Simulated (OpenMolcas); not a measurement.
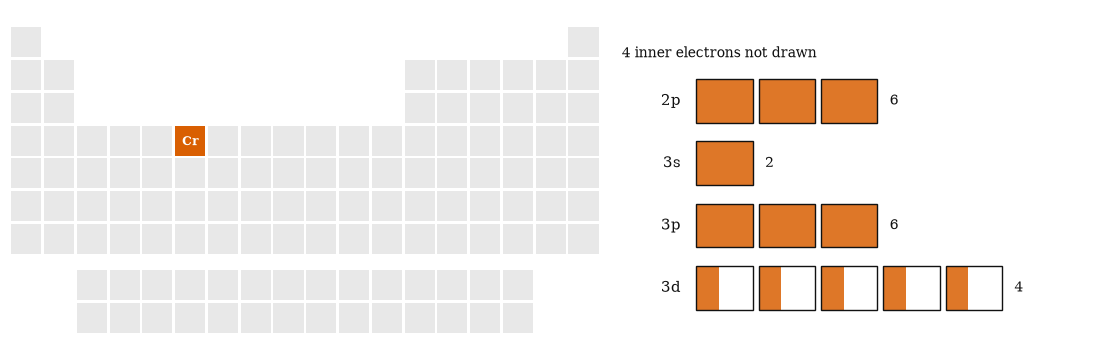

Left, the place of chromium in the periodic table; right, the outer shells of the leading configuration of the lowest level: a box for each of the 2l + 1 orbitals, shaded by the share of the shell that is filled, with the electron count at the right.

## Cr²⁺: multiconfigurational calculation (part 1 of 2)

- system: Cr²⁺, among 5 point charges of −2.6 e at 1.77 Å, trigonal bipyramid (D3h), axial distortion 1.09, whose field is part of the energies.
- method: state-averaged CASSCF, active space 4 electrons in the shell 3d, basis ANO-RCC-VDZP, DKH2 scalar Hamiltonian, spin-orbit coupling by RASSI with atomic mean-field integrals (OpenMolcas)

The input:
```
&GATEWAY
Coord
1

Cr 0.0 0.0 0.0
Basis=ANO-RCC-VDZP
Group=NoSym
NoMove
AngMom=0.0 0.0 0.0
AMFI
XField
5 Angstrom 0
1.770000 0.000000 0.000000 -2.600000
-0.885000 1.532865 0.000000 -2.600000
-0.885000 -1.532865 0.000000 -2.600000
0.000000 0.000000 1.929300 -2.600000
0.000000 0.000000 -1.929300 -2.600000
&SEWARD
&RASSCF
FileOrb=start.orb
Symmetry=1
Spin=5
nActEl=4 0 0
Inactive=9
Ras2=5
CIRoot=5 5 1
SDav=5
CIMx=300
Iter=120 100
PrWF=0.3
OrbListing=Nothing
MaxOrb=0
SupSym
1
10 10 11 12 13 14 23 24 25 26 27
>>> COPY $Project.JobIph JOB001
&RASSCF
FileOrb=start.orb
Symmetry=1
Spin=3
nActEl=4 0 0
Inactive=9
Ras2=5
CIRoot=45 45 1
SDav=45
CIMx=300
Iter=120 100
PrWF=0.3
OrbListing=Nothing
MaxOrb=0
SupSym
1
10 10 11 12 13 14 23 24 25 26 27
>>> COPY $Project.JobIph JOB002
&RASSCF
FileOrb=start.orb
Symmetry=1
Spin=1
nActEl=4 0 0
Inactive=9
Ras2=5
CIRoot=50 50 1
SDav=50
CIMx=300
Iter=120 100
PrWF=0.3
OrbListing=Nothing
MaxOrb=0
SupSym
1
10 10 11 12 13 14 23 24 25 26 27
>>> COPY $Project.JobIph JOB003
&RASSI
NrOfJobIphs=3 5 45 50
1 2 3 4 5
1 2 3 4 5 6 7 8 9 10 11 12 13 14 15 16 17 18 19 20 21 22 23 24 25 26 27
28 29 30 31 32 33 34 35 36 37 38 39 40 41 42 43 44 45
1 2 3 4 5 6 7 8 9 10 11 12 13 14 15 16 17 18 19 20 21 22 23 24 25 26 27
28 29 30 31 32 33 34 35 36 37 38 39 40 41 42 43 44 45 46 47 48 49 50
IphNames
JOB001
JOB002
JOB003
EJob
SpinOrbit
DIPRint=1.0
SOCoupling=1000.0
Subsets=2
Property=9
'ANGMOM' 1 'ANGMOM' 2 'ANGMOM' 3 'MLTPL  1' 1 'MLTPL  1' 2 'MLTPL  1' 3
'AMFI' 1 'AMFI' 2 'AMFI' 3
SOProperty=3
'ANGMOM' 1 'ANGMOM' 2 'ANGMOM' 3
```

The file start.orb holds starting orbitals from an earlier step. A driver script formed the levels outside the program, from RASSI's spin-orbit matrix and the active-space energies, averaged over the components of each term or state.

Run as:
```bash
OMP_NUM_THREADS=1 MOLCAS_MEM=1689 MOLCAS_PROJECT=a pymolcas a.inp > a.log  # once for each step of the input, in one work folder
```

Output (extracts):
```
--- SEWARD ---
Basis set label: CR.ANO-RCC...5S4P2D1F.

      Electronic valence basis set:
      ------------------
      Associated Effective Charge  24.000000 au
      Associated Actual Charge     24.000000 au
      Nuclear Model: Point charge

      Shell  nPrim  nBasis  Cartesian Spherical Contaminant
         s      21       5        X
         p      15       4        X
         d      10       2                 X
         f       6       1                 X
                  Relativistic Douglas-Kroll-Hess integrals:
                    - DKH order of Hamiltonian: 2
                    - DKH order of Properties : 0
                  Atomic mean-field integrals
--- RASSCF ---
Wave function specifications:
      -----------------------------

      Number of closed shell electrons          18
      Number of electrons in active shells       4
      Max number of holes in RAS1 space          0
      Max nr of electrons in RAS3 space          0
      Number of inactive orbitals                9
      Number of active orbitals                  5
      Number of secondary orbitals              20
      Spin quantum number                      2.0
      State symmetry                             1
Orbital specifications:
      -----------------------

      Symmetry species                           1
                                                 a
      Frozen orbitals                            0
      Inactive orbitals                          9
      Active orbitals                            5
      RAS1 orbitals                              0
      RAS2 orbitals                              5
      RAS3 orbitals                              0
      Secondary orbitals                        20
      Deleted orbitals                           0
      Number of basis functions                 34
      Number of CSFs                             5
      Number of root(s) required                 5
      Iter CI   SX   CI       RASSCF       Energy    max ROT     max BLB   max BLB  Level Ln srch  Step   QN
          iter iter root      energy       change     param      element    value   shift minimum  type update
 Nr of preliminary CI iterations:   1
      Total energies have been shifted. Add                -1000.00 au
        1   1    7    0   -56.35094912    0.00E+00   1.69E-01*  12  25 1  1.75E-01*  0.00   0.00    SX    NO
        2   1    8    0   -56.38416389   -3.32E-02*  1.04E-01*   8  21 1  1.66E-01*  0.00   0.00    SX    NO
        3   1    7    0   -56.38988401   -5.72E-03* -7.68E-02    9  22 1 -1.29E-01*  0.00   0.00    SX    NO
        4   1    8    0   -56.39683173   -6.95E-03*  6.51E-02    8  21 1  1.09E-01*  0.00   0.00    SX    NO
        5   1    7    0   -56.39914103   -2.31E-03*  2.70E-02    9  22 1 -9.13E-02*  0.00   0.53    LS   YES
        6   1    6    0   -56.40798757   -8.85E-03* -4.52E-03    9  22 1 -7.71E-03*  0.00   1.13    QN   YES
        7   1    5    0   -56.40811816   -1.31E-04* -7.42E-05    8  21 1  8.49E-04*  0.00   0.97    QN   YES
        8   1    4    0   -56.40811856   -4.02E-07* -2.37E-05    6  16 1  1.06E-04*  0.00   1.12    QN   YES
        9   1    3    0   -56.40811857   -9.04E-09  -4.30E-06   13  26 1  3.69E-06   0.00   1.05    QN   YES
      Convergence after  9 iterations
       10   1    3    0   -56.40811857   -5.00E-11  -4.30E-06    7  20 1 -4.41E-07   0.00   1.05    QN   YES
      Natural orbitals and occupation numbers for root  1
      sym 1:   1.000000   1.000000   0.000000   1.000000   1.000000
      Natural orbitals and occupation numbers for root  2
      sym 1:   1.000000   1.000000   1.000000   1.000000   0.000000
      Natural orbitals and occupation numbers for root  3
      sym 1:   0.000000   1.000000   1.000000   1.000000   1.000000
::    RASSCF root number  1 Total energy:  -1056.44059573
::    RASSCF root number  2 Total energy:  -1056.41342601
::    RASSCF root number  3 Total energy:  -1056.41342601
::    RASSCF root number  4 Total energy:  -1056.38657255
::    RASSCF root number  5 Total energy:  -1056.38657255
--- RASSCF ---
Wave function specifications:
      -----------------------------

      Number of closed shell electrons          18
      Number of electrons in active shells       4
      Max number of holes in RAS1 space          0
      Max nr of electrons in RAS3 space          0
      Number of inactive orbitals                9
      Number of active orbitals                  5
      Number of secondary orbitals              20
      Spin quantum number                      1.0
      State symmetry                             1
Orbital specifications:
      -----------------------

      Symmetry species                           1
                                                 a
      Frozen orbitals                            0
      Inactive orbitals                          9
      Active orbitals                            5
      RAS1 orbitals                              0
      RAS2 orbitals                              5
      RAS3 orbitals                              0
      Secondary orbitals                        20
      Deleted orbitals                           0
      Number of basis functions                 34
      Number of CSFs                            45
      Number of root(s) required                45
      Iter CI   SX   CI       RASSCF       Energy    max ROT     max BLB   max BLB  Level Ln srch  Step   QN
          iter iter root      energy       change     param      element    value   shift minimum  type update
 Nr of preliminary CI iterations:   1
      Total energies have been shifted. Add                -1000.00 au
        1   1    4    0   -56.27503830    0.00E+00   2.22E-02   12  25 1 -2.05E-02*  0.00   0.00    SX    NO
        2   1    7    0   -56.27582975   -7.91E-04* -1.45E-02    8  20 1 -2.76E-02*  0.00   0.00    SX    NO
        3   1    7    0   -56.27598076   -1.51E-04*  1.37E-02    9  22 1  2.02E-02*  0.00   0.00    SX    NO
        4   1    7    0   -56.27607079   -9.00E-05* -1.20E-02    9  22 1 -1.86E-02*  0.00   0.00    SX    NO
        5   1    7    0   -56.27615219   -8.14E-05* -5.51E-03    9  22 1  1.64E-02*  0.00   0.53    LS   YES
        6   1    5    0   -56.27643451   -2.82E-04*  1.29E-04    9  22 1  3.86E-04*  0.00   1.02    QN   YES
        7   1    3    0   -56.27643466   -1.52E-07* -2.06E-06    6  15 1  4.96E-06   0.00   1.01    QN   YES
        8   1    3    0   -56.27643466   -4.37E-11  -2.37E-07    6  16 1 -1.32E-06   0.00   1.14    QN   YES
      Convergence after  8 iterations
        9   1    3    0   -56.27643466   -1.59E-12  -2.37E-07    8  20 1 -6.78E-08   0.00   1.14    QN   YES
      Natural orbitals and occupation numbers for root  1
      sym 1:   0.574486   1.420682   0.009665   1.420682   0.574485
      Natural orbitals and occupation numbers for root  2
      sym 1:   0.574486   1.420682   0.009665   1.420682   0.574485
      Natural orbitals and occupation numbers for root  3
      sym 1:   0.488624   1.449538   0.029515   1.505171   0.527152
::    RASSCF root number  1 Total energy:  -1056.37451348
::    RASSCF root number  2 Total energy:  -1056.37451348
::    RASSCF root number  3 Total energy:  -1056.36980822
::    RASSCF root number  4 Total energy:  -1056.36980822
::    RASSCF root number  5 Total energy:  -1056.34998167
::    RASSCF root number  6 Total energy:  -1056.34998167
::    RASSCF root number  7 Total energy:  -1056.34382387
::    RASSCF root number  8 Total energy:  -1056.34382387
::    RASSCF root number  9 Total energy:  -1056.34076183
::    RASSCF root number 10 Total energy:  -1056.33354795
::    RASSCF root number 11 Total energy:  -1056.32797146
::    RASSCF root number 12 Total energy:  -1056.31911909
::    RASSCF root number 13 Total energy:  -1056.31911909
::    RASSCF root number 14 Total energy:  -1056.31453606
::    RASSCF root number 15 Total energy:  -1056.31453606
::    RASSCF root number 16 Total energy:  -1056.30939263
::    RASSCF root number 17 Total energy:  -1056.30939263
::    RASSCF root number 18 Total energy:  -1056.29986575
::    RASSCF root number 19 Total energy:  -1056.29986575
::    RASSCF root number 20 Total energy:  -1056.29191051
::    RASSCF root number 21 Total energy:  -1056.29191051
::    RASSCF root number 22 Total energy:  -1056.29090956
::    RASSCF root number 23 Total energy:  -1056.29090956
::    RASSCF root number 24 Total energy:  -1056.29020934
::    RASSCF root number 25 Total energy:  -1056.29020934
::    RASSCF root number 26 Total energy:  -1056.28536982
::    RASSCF root number 27 Total energy:  -1056.27684932
::    RASSCF root number 28 Total energy:  -1056.27684932
::    RASSCF root number 29 Total energy:  -1056.26530502
::    RASSCF root number 30 Total energy:  -1056.26530502
--- RASSCF ---
Wave function specifications:
      -----------------------------

      Number of closed shell electrons          18
      Number of electrons in active shells       4
      Max number of holes in RAS1 space          0
      Max nr of electrons in RAS3 space          0
      Number of inactive orbitals                9
      Number of active orbitals                  5
      Number of secondary orbitals              20
      Spin quantum number                      0.0
      State symmetry                             1
Orbital specifications:
      -----------------------

      Symmetry species                           1
                                                 a
      Frozen orbitals                            0
      Inactive orbitals                          9
      Active orbitals                            5
      RAS1 orbitals                              0
      RAS2 orbitals                              5
      RAS3 orbitals                              0
      Secondary orbitals                        20
      Deleted orbitals                           0
      Number of basis functions                 34
      Number of CSFs                            50
      Number of root(s) required                50
      Iter CI   SX   CI       RASSCF       Energy    max ROT     max BLB   max BLB  Level Ln srch  Step   QN
          iter iter root      energy       change     param      element    value   shift minimum  type update
 Nr of preliminary CI iterations:   1
      Total energies have been shifted. Add                -1000.00 au
        1   1    3    0   -56.21127972    0.00E+00   9.71E-03   12  25 1 -9.10E-03*  0.00   0.00    SX    NO
        2   1    7    0   -56.21146845   -1.89E-04* -7.17E-03    7  21 1 -1.35E-02*  0.00   0.00    SX    NO
        3   1    7    0   -56.21150133   -3.29E-05*  6.86E-03    9  22 1  1.00E-02*  0.00   0.00    SX    NO
        4   1    6    0   -56.21152264   -2.13E-05* -6.07E-03    9  22 1 -9.34E-03*  0.00   0.00    SX    NO
        5   1    6    0   -56.21154101   -1.84E-05* -2.83E-03    9  22 1  8.32E-03*  0.00   0.53    LS   YES
        6   1    5    0   -56.21161468   -7.37E-05*  3.79E-05    9  22 1  8.39E-05   0.00   1.01    QN   YES
        7   1    3    0   -56.21161469   -1.13E-08*  1.27E-06    6  16 1 -5.60E-06   0.00   1.01    QN   YES
        8   1    3    0   -56.21161469   -2.96E-11   1.80E-07    6  16 1 -1.11E-06   0.00   1.16    QN   YES
      Convergence after  8 iterations
        9   1    3    0   -56.21161469    1.36E-12   1.80E-07    6  16 1  8.50E-09   0.00   1.16    QN   YES
      Natural orbitals and occupation numbers for root  1
      sym 1:   0.282360   1.709881   0.015518   1.709881   0.282360
      Natural orbitals and occupation numbers for root  2
      sym 1:   0.515737   1.468717   0.031094   1.468717   0.515736
      Natural orbitals and occupation numbers for root  3
      sym 1:   0.515737   1.468717   0.031094   1.468717   0.515736
::    RASSCF root number  1 Total energy:  -1056.34013939
::    RASSCF root number  2 Total energy:  -1056.33209936
::    RASSCF root number  3 Total energy:  -1056.33209936
::    RASSCF root number  4 Total energy:  -1056.32312506
::    RASSCF root number  5 Total energy:  -1056.32312506
::    RASSCF root number  6 Total energy:  -1056.31535781
::    RASSCF root number  7 Total energy:  -1056.31535781
::    RASSCF root number  8 Total energy:  -1056.29875006
::    RASSCF root number  9 Total energy:  -1056.29875006
::    RASSCF root number 10 Total energy:  -1056.29449266
::    RASSCF root number 11 Total energy:  -1056.29449266
::    RASSCF root number 12 Total energy:  -1056.29216354
::    RASSCF root number 13 Total energy:  -1056.29216353
::    RASSCF root number 14 Total energy:  -1056.28848837
::    RASSCF root number 15 Total energy:  -1056.26410889
::    RASSCF root number 16 Total energy:  -1056.25743198
::    RASSCF root number 17 Total energy:  -1056.25743198
::    RASSCF root number 18 Total energy:  -1056.25562688
::    RASSCF root number 19 Total energy:  -1056.25562688
::    RASSCF root number 20 Total energy:  -1056.25237788
::    RASSCF root number 21 Total energy:  -1056.25237787
::    RASSCF root number 22 Total energy:  -1056.24920586
::    RASSCF root number 23 Total energy:  -1056.24920586
::    RASSCF root number 24 Total energy:  -1056.22352765
::    RASSCF root number 25 Total energy:  -1056.22352765
::    RASSCF root number 26 Total energy:  -1056.21917387
::    RASSCF root number 27 Total energy:  -1056.21498264
::    RASSCF root number 28 Total energy:  -1056.21498264
::    RASSCF root number 29 Total energy:  -1056.21318274
::    RASSCF root number 30 Total energy:  -1056.21318274
```

(Continued in part 2.) Outcome of the run: converged.

Timing: the OpenMolcas run behind this took 26 s of wall time on one thread of Arm Neoverse V1. The host was shared with other jobs.
